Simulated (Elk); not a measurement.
# Si2Mo: what the settings do to the optical spectrum

Aim: to see which settings the spectrum of Si2Mo depends on, and what each costs. The cell comes from an older database entry, whose edges can differ from later determinations, mostly by under a per cent.

Calculated with Elk 11.2.3 (patched build); DFT, LDA, all-electron APW+lo, Dirac cores, scalar-relativistic bands, independent-particle optical response without local fields.

The database entry behind the starting cell is an old determination (1927), so it need not match the best structure at ambient conditions.

## (1) Set-up

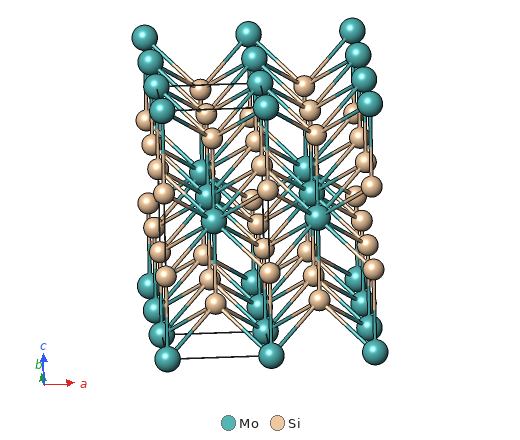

The cell as given, slightly off an axis (molybdenum teal, silicon light orange). 2×3×1 cells are drawn. This picture shows the conventional cell, with its axes. Some periodic images of atoms are drawn too.

As a file:

```cif
data_structure
_symmetry_space_group_name_H-M 'P 1'
_symmetry_Int_Tables_number 1
_cell_length_a 4.5353
_cell_length_b 4.5353
_cell_length_c 4.5353
_cell_angle_alpha 138.684
_cell_angle_beta 138.684
_cell_angle_gamma 59.857
_cell_volume 40.25
loop_
_atom_site_label
_atom_site_type_symbol
_atom_site_fract_x
_atom_site_fract_y
_atom_site_fract_z
_atom_site_occupancy
Mo1 Mo 0.00000 0.00000 0.00000 1
Si2 Si 0.66700 0.66700 0.00000 1
Si3 Si 0.33300 0.33300 0.00000 1
```

## (2) Ground state

First the ground state: is it a metal or has it a gap?

This step: DFT, LDA, all-electron APW+lo, Dirac cores, scalar-relativistic bands, ground state (Elk 11.2.3 (patched build)).

Contents of elk.in:

```
tasks
  0
  120

xctype
  3

nempty
  9

lorbcnd
  .true.

rgkmax
  7.0

swidth
  0.0018375

maxscl
  100

epsengy
  1e-05

sppath
  './'

avec
  -3.023561799401 3.023561799401 7.427568532842
  3.023561799401 -3.023561799401 7.427568532842
  3.023561799401 3.023561799401 -7.427568532842

atoms
  2
  'Mo.in'
  1
  0.000000000000 0.000000000000 0.000000000000   0.000 0.000 0.000
  'Si.in'
  2
  0.667000000000 0.667000000000 0.000000000000   0.000 0.000 0.000
  0.333000000000 0.333000000000 0.000000000000   0.000 0.000 0.000

ngridk
  11 11 11
```

The run is started by

```sh
OMP_NUM_THREADS=4 elk
```

Numbers of over 12 decimals in the logs are rounded to 6 here.

The log of the run:

```text
┌─────────────────────────┐
│ Elk code version 11.2.3 │
└─────────────────────────┘

All units are atomic (Hartree, Bohr, etc.)

┌─────────────────────────────────────────────────┐
│ Ground-state run starting from atomic densities │
└─────────────────────────────────────────────────┘

Lattice vectors :
  -3.023561799       3.023561799       7.427568533
   3.023561799      -3.023561799       7.427568533
   3.023561799       3.023561799      -7.427568533

Reciprocal lattice vectors :
  0.1548276418E-18   1.039037024      0.4229638057
[...]
muffin-tins (core leakage)
  species : 1 (Mo)
[...]
species : 2 (Si)
   atom 1                    :    12.34728590     (  0.1383471370E-02)
   atom 2                    :    12.34728590     (  0.1383471370E-02)
 total in muffin-tins        :    65.56614393
 total calculated charge     :    69.99707253
 total charge                :    70.00000000
 error                       :   0.2927468884E-02

┌──────────────────────────────┐
│ Self-consistent loop stopped │
└──────────────────────────────┘

Warning : core states of species 2 leak from the muffin-tin :   0.1383471370E-02

Wrote STATE.OUT
[key lines of the parts left out:]
total energy                :     -4623.5757716295
```

Elapsed: 21 s, on 4 threads of Arm Neoverse V1, shared host; peak memory 0.12 GiB.

This step gave:

```
total energy           : -4624 Ha
Fermi energy           : 11.71 eV
DOS at the Fermi level : 0.3768 states/eV/cell
```

There are states at the Fermi level within the smearing, so the occupations stay smeared and the carriers get a Drude term.

## (3) Independent particles

The spectrum is a sum over vertical transitions between filled and empty bands at the fixed density, so many empty bands are needed.

This step: DFT, LDA, all-electron APW+lo, Dirac cores, scalar-relativistic bands, independent-particle optical response without local fields (Elk 11.2.3 (patched build)).

elk.in, as its differences from that of step 2:

```diff
@@ -1,4 +1,10 @@
 tasks
-  0
-  120
+  121
+
+optcomp
+  1 1
+  3 3
+
+intraband
+  .true.
 
@@ -17,9 +23,7 @@
 swidth
-  0.0018375
+  0.0055124
 
-maxscl
-  100
-
-epsengy
-  1e-05
+wplot
+  400 100 0
+  0.0 0.58799
```

The run is started by

```sh
OMP_NUM_THREADS=4 elk
```

The log of the run:

```text
┌─────────────────────────────────┐
│ Elk code version 11.2.3 started │
└─────────────────────────────────┘

┌────────────────────┐
│ Current task : 121 │
└────────────────────┘

Info(dielectric):
 dielectric tensor written to EPSILON_ij.OUT
 optical conductivity written to SIGMA_ij.OUT
 plasma frequency written to PLASMA_ij.OUT
 for components
  i = 1, j = 1
  i = 3, j = 3

┌──────────────────┐
│ Elk code stopped │
└──────────────────┘
```

Elapsed: 3.5 s, on 4 threads; peak memory 0.04 GiB; 14 s of CPU time.

Numbers from this step:

| Property | Result |
| --- | --- |
| Drude plasma energy, first axis | 2.427 eV |

The Im ε has structure finer than the step of the table below, so its rows give means over 1 eV, whole bins alone (the curve runs from 0.32 to 16.0 eV). Peaks (eV: height): E ∥ x 3.9: 31.5; E ∥ z 2.7: 41.0, 6.0: 20.0.

Sum at mesh points, not converged in k. Im ε against photon energy; means over each step:

| photon energy (eV) | E ∥ x | E ∥ z |
| --- | --- | --- |
| 1 | 5.80 | 6.52 |
| 2 | 8.20 | 21.5 |
| 3 | 16.2 | 32.7 |
| 4 | 27.4 | 20.3 |
| 5 | 21.2 | 14.6 |
| 6 | 20.1 | 18.9 |
| 7 | 11.5 | 14.9 |
| 8 | 6.08 | 6.64 |
| 9 | 4.11 | 3.69 |
| 10 | 2.46 | 2.06 |
| 11 | 1.62 | 1.28 |
| 12 | 1.32 | 0.844 |
| 13 | 1.02 | 0.673 |
| 14 | 0.715 | 0.556 |
| 15 | 0.542 | 0.427 |

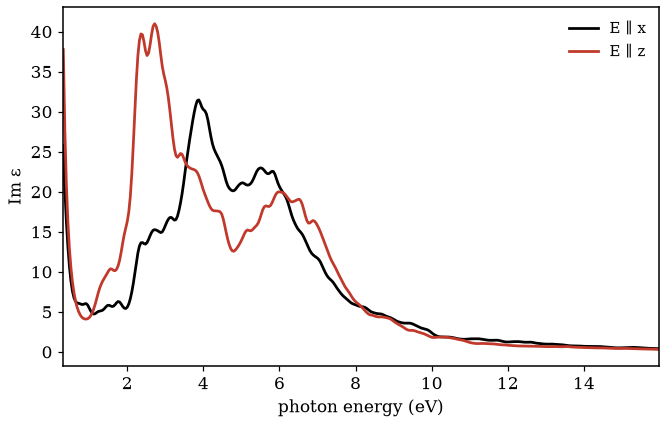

Im ε, plotted against photon energy.

## (4) Ground state with PBE

The potential changes, so the ground state is converged anew from the last density.

This step: DFT, PBE, all-electron APW+lo, Dirac cores, scalar-relativistic bands, ground state (Elk 11.2.3 (patched build)).

elk.in, as its differences from that of step 3:

```diff
@@ -1,13 +1,7 @@
 tasks
-  121
-
-optcomp
-  1 1
-  3 3
-
-intraband
-  .true.
+  1
+  120
 
 xctype
-  3
+  20
 
@@ -23,7 +17,9 @@
 swidth
-  0.0055124
+  0.0018375
 
-wplot
-  400 100 0
-  0.0 0.58799
+maxscl
+  100
+
+epsengy
+  1e-05
```

The run is started by

```sh
OMP_NUM_THREADS=4 elk
```

The log of the run:

```text
                 :     -3.360692
 electron entropic           :    -0.10558921884990E-03
 total energy                :     -4627.8581037284

Density of states at Fermi energy :    10.25323092
 (states/Hartree/unit cell)

Estimated indirect band gap :   0.6535487152E-03
 from k-point 113 to k-point 121
Estimated direct band gap   :   0.1371186672E-01
 at k-point 123

Charges :
 core                        :    48.00000000
 valence                     :    22.00000000
 interstitial                :    4.434236340
[...]
muffin-tins (core leakage)
  species : 1 (Mo)
[...]
species : 2 (Si)
   atom 1                    :    12.33313584     (  0.1353524268E-02)
   atom 2                    :    12.33313584     (  0.1353524268E-02)
 total in muffin-tins        :    65.52336772
 total calculated charge     :    69.99712208
 total charge                :    70.00000000
 error                       :   0.2877917359E-02

┌──────────────────────────────┐
│ Self-consistent loop stopped │
└──────────────────────────────┘

Warning : core states of species 2 leak from the muffin-tin :   0.1353524268E-02

Wrote STATE.OUT
[key lines of the parts left out:]
total energy                :     -4629.7119682360
```

Run time: 26 s. Hardware: 4 threads; peak memory 0.12 GiB; 92 s of CPU time.

Read-outs, printed or worked out from the files:

```
total energy           : -4630 Ha
Fermi energy           : 11.97 eV
DOS at the Fermi level : 0.3826 states/eV/cell
```

## (5) Functional PBE

Another local or semilocal functional on the same cell shows how much of the result is the choice of functional.

This step: DFT, PBE, all-electron APW+lo, Dirac cores, scalar-relativistic bands, independent-particle optical response without local fields (Elk 11.2.3 (patched build)).

elk.in, as its differences from that of step 4:

```diff
@@ -1,4 +1,10 @@
 tasks
-  1
-  120
+  121
+
+optcomp
+  1 1
+  3 3
+
+intraband
+  .true.
 
@@ -17,9 +23,7 @@
 swidth
-  0.0018375
+  0.0055124
 
-maxscl
-  100
-
-epsengy
-  1e-05
+wplot
+  400 100 0
+  0.0 0.58799
```

The run is started by

```sh
OMP_NUM_THREADS=4 elk
```

The log of the run:

```text
┌─────────────────────────────────┐
│ Elk code version 11.2.3 started │
└─────────────────────────────────┘

Info(readinput): the functional depends on the density's gradient
 muffin-tin radial points multiplied by    2.00000
 (not where nrmtscf is given)

┌────────────────────┐
│ Current task : 121 │
└────────────────────┘

Info(dielectric):
 dielectric tensor written to EPSILON_ij.OUT
 optical conductivity written to SIGMA_ij.OUT
 plasma frequency written to PLASMA_ij.OUT
 for components
  i = 1, j = 1
  i = 3, j = 3

┌──────────────────┐
│ Elk code stopped │
└──────────────────┘
```

Run time: 3.5 s. Hardware: 4 threads; peak memory 0.04 GiB.

Numbers from this step:

* Drude plasma energy, first axis: 2.401 eV

The runs together, line E ∥ x. Table of Im ε, E ∥ x by photon energy; read off at these points:

| photon energy (eV) | base run | functional PBE |
| --- | --- | --- |
| 1.0 | 5.49 | 5.52 |
| 2.0 | 5.58 | 5.25 |
| 3.0 | 15.8 | 15.1 |
| 4.0 | 30.3 | 30.0 |
| 5.0 | 21.1 | 21.0 |
| 5.5 | 23.0 | 23.5 |
| 6.0 | 20.6 | 21.1 |
| 7.0 | 11.7 | 12.1 |
| 8.0 | 5.87 | 5.90 |
| 9.0 | 4.06 | 4.14 |
| 10.0 | 2.38 | 2.53 |
| 11.0 | 1.63 | 1.63 |
| 12.0 | 1.23 | 1.25 |
| 13.0 | 0.968 | 0.964 |
| 14.0 | 0.696 | 0.707 |
| 15.0 | 0.511 | 0.500 |

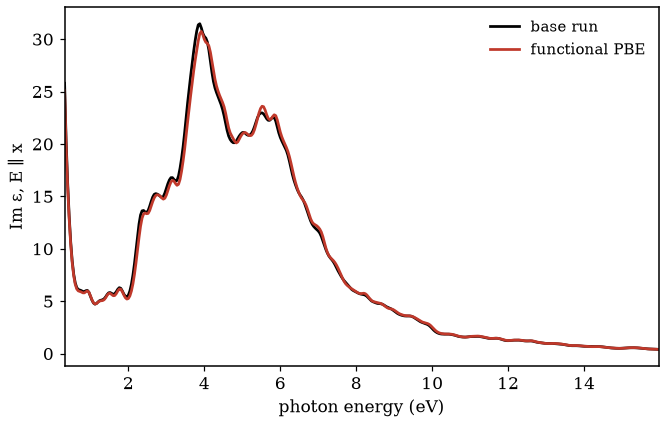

Im ε, E ∥ x against photon energy.

The Drude plasma energy along the first axis goes from 2.43 to 2.40 eV, at about the same cost with the bands' step included (this step alone took 3.5 s, against 3.5 s).

## (6) Ground state with TB-mBJ

This step: DFT, mBJ, all-electron APW+lo, Dirac cores, scalar-relativistic bands, ground state (Elk 11.2.3 (patched build)).

elk.in, as its differences from that of step 5:

```diff
@@ -1,13 +1,10 @@
 tasks
-  121
-
-optcomp
-  1 1
-  3 3
-
-intraband
-  .true.
+  1
+  120
 
 xctype
-  20
+  100 208 12
+
+metagga
+  .true.
 
@@ -23,7 +20,9 @@
 swidth
-  0.0055124
+  0.0018375
 
-wplot
-  400 100 0
-  0.0 0.58799
+maxscl
+  100
+
+epsengy
+  1e-05
```

The run is started by

```sh
OMP_NUM_THREADS=4 elk
```

The log of the run:

```text
4459.6206371151

Density of states at Fermi energy :    10.44061261
 (states/Hartree/unit cell)

Estimated indirect band gap :   0.4594334784E-02
 from k-point 120 to k-point 117
Estimated direct band gap   :   0.1392957415E-01
 at k-point 123

Charges :
 core                        :    48.00000000
 valence                     :    22.00000000
 interstitial                :    4.475896889
 muffin-tins (core leakage)
  species : 1 (Mo)
   atom 1                    :    40.85948141     (  0.2787390230E-06)
  species : 2 (Si)
[...]
muffin-tins (core leakage)
  species : 1 (Mo)
[...]
species : 2 (Si)
   atom 1                    :    12.30757578     (  0.1186763477E-02)
   atom 2                    :    12.30757578     (  0.1186763477E-02)
 total in muffin-tins        :    65.54224677
 total calculated charge     :    69.99745020
 total charge                :    70.00000000
 error                       :   0.2549799979E-02

Tran-Blaha '09 constant c :    1.035440244

┌──────────────────────────────┐
│ Self-consistent loop stopped │
└──────────────────────────────┘

Warning : core states of species 2 leak from the muffin-tin :   0.1186763477E-02

Wrote STATE.OUT
[key lines of the parts left out:]
total energy                :     -4463.7966932981
```

Wall time 2.2 min (4 threads); peak memory 0.22 GiB.

Read-outs, printed or worked out from the files:

- Fermi energy: 11.52 eV
- DOS at the Fermi level: 0.3495 states/eV/cell

## (7) Functional TB-mBJ

The TB-mBJ potential is a meta-GGA potential fitted to gaps; it has no energy functional, so it serves for bands and spectra only.

This step: DFT, mBJ, all-electron APW+lo, Dirac cores, scalar-relativistic bands, independent-particle optical response without local fields (Elk 11.2.3 (patched build)).

elk.in, as its differences from that of step 6:

```diff
@@ -1,4 +1,10 @@
 tasks
-  1
-  120
+  121
+
+optcomp
+  1 1
+  3 3
+
+intraband
+  .true.
 
@@ -20,9 +26,7 @@
 swidth
-  0.0018375
+  0.0055124
 
-maxscl
-  100
-
-epsengy
-  1e-05
+wplot
+  400 100 0
+  0.0 0.58799
```

The run is started by

```sh
OMP_NUM_THREADS=4 elk
```

The log of the run:

```text
┌─────────────────────────────────┐
│ Elk code version 11.2.3 started │
└─────────────────────────────────┘

Info(readinput): parameters set by metagga option
 lmaxi : 2
 gmaxvr :    16.00000000
 nrmtscf :    3.000000000
 msmgmt : 4
 epspot :    1000000.000
 epsengy :   0.1000000000E-05
 rminall :   0.1000000000E-04

┌────────────────────┐
│ Current task : 121 │
└────────────────────┘

Info(dielectric):
 dielectric tensor written to EPSILON_ij.OUT
 optical conductivity written to SIGMA_ij.OUT
 plasma frequency written to PLASMA_ij.OUT
 for components
  i = 1, j = 1
  i = 3, j = 3

┌──────────────────┐
│ Elk code stopped │
└──────────────────┘
```

It took 3.7 s on 4 threads; peak memory 0.05 GiB.

Read-outs, printed or worked out from the files:

| Property | Result |
| --- | --- |
| Drude plasma energy, first axis | 2.181 eV |

TB-mBJ gaps from this build of Elk lie 0.1 to 0.25 eV off published all-electron values in test cases.

The runs together, line E ∥ x. Im ε, E ∥ x against photon energy; read off at these points:

| photon energy (eV) | base run | functional TB-mBJ |
| --- | --- | --- |
| 2.0 | 5.58 | 5.17 |
| 4.0 | 30.3 | 30.1 |
| 5.5 | 23.0 | 23.8 |
| 6.0 | 20.6 | 21.6 |
| 8.0 | 5.87 | 5.83 |
| 10.0 | 2.38 | 2.45 |
| 12.0 | 1.23 | 1.31 |
| 14.0 | 0.696 | 0.698 |

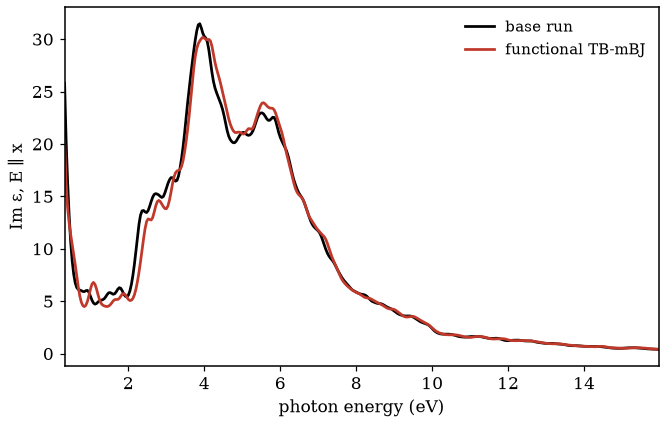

Im ε, E ∥ x against photon energy.

The Drude plasma energy along the first axis goes from 2.43 to 2.18 eV, at 5.4 times the base run's time with the bands' step included (this step alone took 3.7 s, against 3.5 s).

## (8) Ground state with TB-mBJ and spin-orbit coupling

This step: DFT, mBJ, all-electron APW+lo, Dirac cores, scalar-relativistic bands with second-variational spin-orbit coupling, ground state (Elk 11.2.3 (patched build)).

elk.in, as its differences from that of step 7:

```diff
@@ -1,10 +1,4 @@
 tasks
-  121
-
-optcomp
-  1 1
-  3 3
-
-intraband
-  .true.
+  1
+  120
 
@@ -25,8 +19,16 @@
 
+spinorb
+  .true.
+
+cmagz
+  .true.
+
 swidth
-  0.0055124
+  0.0018375
 
-wplot
-  400 100 0
-  0.0 0.58799
+maxscl
+  100
+
+epsengy
+  1e-05
```

The run is started by

```sh
OMP_NUM_THREADS=4 elk
```

The log of the run:

```text
   0.4512314172E-04 (  0.1000000000E-04)

[... 36 loops left out ...]

┌──────────────────┐
│ Loop number : 39 │
└──────────────────┘

Energies :
 Fermi                       :     0.423590
 sum of occupied eigenvalues :     -2724.6147105796
 electron kinetic            :      4781.0632349395
 core electron kinetic       :      4674.9002287287
 Coulomb                     :     -9244.8620409136
 Coulomb potential           :     -7280.0680036353
 nuclear-nuclear             :     -610.29521233658
[...]
error                       :   0.2549606993E-02

Moments :
 interstitial                :   0.3155397888E-22
 muffin-tins
  species : 1 (Mo)
   atom 1                    :  -0.4212222250E-22
  species : 2 (Si)
   atom 1                    :  -0.3529914984E-23
   atom 2                    :  -0.3529914984E-23
 total in muffin-tins        :  -0.4918205246E-22
 total moment                :  -0.1762807358E-22

Tran-Blaha '09 constant c :    1.035465740

┌──────────────────────────────┐
│ Self-consistent loop stopped │
└──────────────────────────────┘

Warning : core states of species 2 leak from the muffin-tin :   0.1186739929E-02

Wrote STATE.OUT
[key lines of the parts left out:]
total energy                :     -4463.7988931885
```

Wall time 20 min (4 threads); peak memory 0.58 GiB.

Read-outs, printed or worked out from the files:

```
Fermi energy           : 11.53 eV
DOS at the Fermi level : 0.3489 states/eV/cell
total moment           : -1.76e-23 μB
```

## (9) Spin-orbit coupling, TB-mBJ

Does spin-orbit coupling matter here? It needs spinor wave functions, so it costs several times more.

This step: DFT, mBJ, all-electron APW+lo, Dirac cores, scalar-relativistic bands with second-variational spin-orbit coupling, independent-particle optical response without local fields (Elk 11.2.3 (patched build)).

elk.in, as its differences from that of step 8:

```diff
@@ -1,4 +1,10 @@
 tasks
-  1
-  120
+  121
+
+optcomp
+  1 1
+  3 3
+
+intraband
+  .true.
 
@@ -26,9 +32,7 @@
 swidth
-  0.0018375
+  0.0055124
 
-maxscl
-  100
-
-epsengy
-  1e-05
+wplot
+  400 100 0
+  0.0 0.58799
```

The run is started by

```sh
OMP_NUM_THREADS=4 elk
```

The log of the run:

```text
┌─────────────────────────────────┐
│ Elk code version 11.2.3 started │
└─────────────────────────────────┘

Info(readinput): parameters set by metagga option
 lmaxi : 2
 gmaxvr :    16.00000000
 nrmtscf :    3.000000000
 msmgmt : 4
 epspot :    1000000.000
 epsengy :   0.1000000000E-05
 rminall :   0.1000000000E-04

┌────────────────────┐
│ Current task : 121 │
└────────────────────┘

Warning(chksvso): spin-orbit splittings by the second variation are low [figures from our tests cut]: local-orbitals by j (lorbdm 7 and 8, zora) mend levels alone

Warning(init1): few empty states an atom for a second variation :    9.000000000
 they are its basis, with spin, DFT+U, afieldc (12 by default), in Hartree-Fock and RDMFT; 30 and more for pressures

Info(dielectric):
 dielectric tensor written to EPSILON_ij.OUT
 optical conductivity written to SIGMA_ij.OUT
 plasma frequency written to PLASMA_ij.OUT
 for components
  i = 1, j = 1
  i = 3, j = 3

┌──────────────────┐
│ Elk code stopped │
└──────────────────┘
```

It took 13 s on 4 threads; peak memory 0.05 GiB; 54 s of CPU time.

This step gave:

```
Drude plasma energy, first axis : 2.173 eV
```

TB-mBJ gaps from this build of Elk lie 0.1 to 0.25 eV off published all-electron values in test cases.

The runs together, line E ∥ x. The Im ε, E ∥ x by photon energy; read off at these points:

| photon energy (eV) | functional TB-mBJ | spin-orbit coupling, TB-mBJ |
| --- | --- | --- |
| 1.0 | 6.13 | 6.19 |
| 2.0 | 5.17 | 5.22 |
| 3.0 | 13.8 | 13.9 |
| 4.0 | 30.1 | 30.0 |
| 5.0 | 21.0 | 21.0 |
| 5.6 | 23.8 | 23.8 |
| 6.0 | 21.6 | 21.4 |
| 7.0 | 11.8 | 11.8 |
| 8.0 | 5.83 | 5.84 |
| 9.0 | 4.21 | 4.20 |
| 10.0 | 2.45 | 2.45 |
| 11.0 | 1.54 | 1.54 |
| 12.0 | 1.31 | 1.31 |
| 13.0 | 0.980 | 0.981 |
| 14.0 | 0.698 | 0.699 |
| 15.0 | 0.501 | 0.502 |

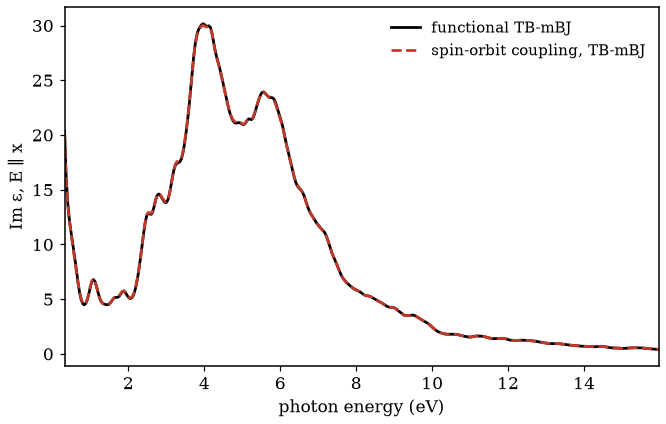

Im ε, E ∥ x, plotted against photon energy.

Against “functional TB-mBJ”: The Drude plasma energy along the first axis goes from 2.18 to 2.17 eV, at 8.9 times that run's time with the bands' step included (this step alone took 13 s, against 3.7 s).

## (10) The ladder

Times include the step that made the bands; memory is that of the last step alone.

Times are for 4 threads of Arm Neoverse V1, shared host. The series side by side:

| no. | run | Drude plasma energy, first axis (eV) | time | memory (GiB) |
| --- | --- | --- | --- | --- |
| 1 | independent particles | 2.427 | 25 s | 0.04 |
| 2 | functional PBE | 2.401 | 30 s | 0.04 |
| 3 | functional TB-mBJ | 2.181 | 2.2 min | 0.05 |
| 4 | spin-orbit coupling, TB-mBJ | 2.173 | 20 min | 0.05 |

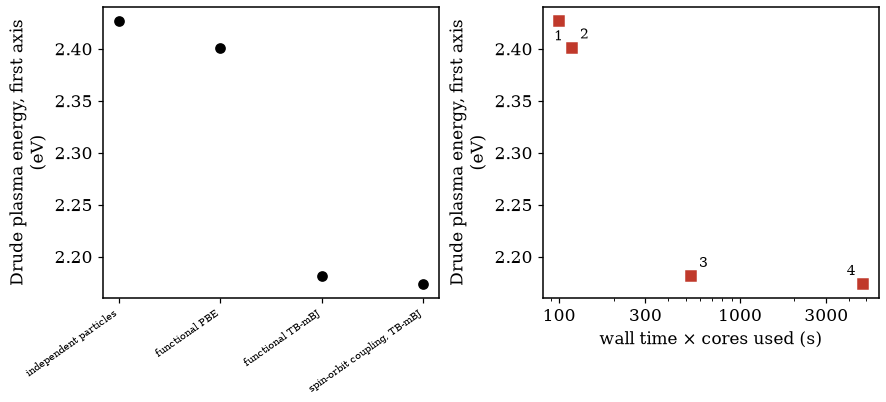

The series as plots; the last panel sets the first result against cost, with the runs numbered as in the table.

## (11) What came out

| Property | Result |
| --- | --- |
| Drude plasma energy, first axis | 2.43 eV |

In words: The Drude plasma energy along the first axis moves most in “functional TB-mBJ” (-10 %) and “functional PBE” (-1 %). It changes by under 1 % in “spin-orbit coupling, TB-mBJ, against functional TB-mBJ”. Along x the bare Drude plasma energy is 2.4 eV; Re ε first rises through zero at 0.50 eV, far lower, because interband transitions screen the carriers. Im ε is 9.7 there, so the loss peak at that energy is weak. Across the runs of step 10 the Drude plasma energy, first axis runs from 2.17 eV (spin-orbit coupling, TB-mBJ) to 2.43 eV (independent particles), while the wall time spans a factor of 48. The carriers' damping of 0.15 eV is typed, not computed; at 0.8 eV the carriers give 28 % of Im ε along the first axis; the rest comes from the sum over bands, which at low energy also holds close bands and the noise of the mesh. In the base run the sum runs over mesh points 0.25 Å⁻¹ apart with no interpolation, so peaks are partly noise of the mesh, and the Drude plasma energy, a sum over the Fermi surface, isn't converged.

[Machine, clock and banner lines and Python warnings are left out of the logs.]

[Logs are printed without paths, hosts, clocks, repeated set-up lines and the standing remarks that a program may print on its own settings, such as how far it seeks lower states.]

[Hosts, paths, dates, database ids (printed as entryN), source tags and the programs' standing remarks are cut or masked in the printed files.]
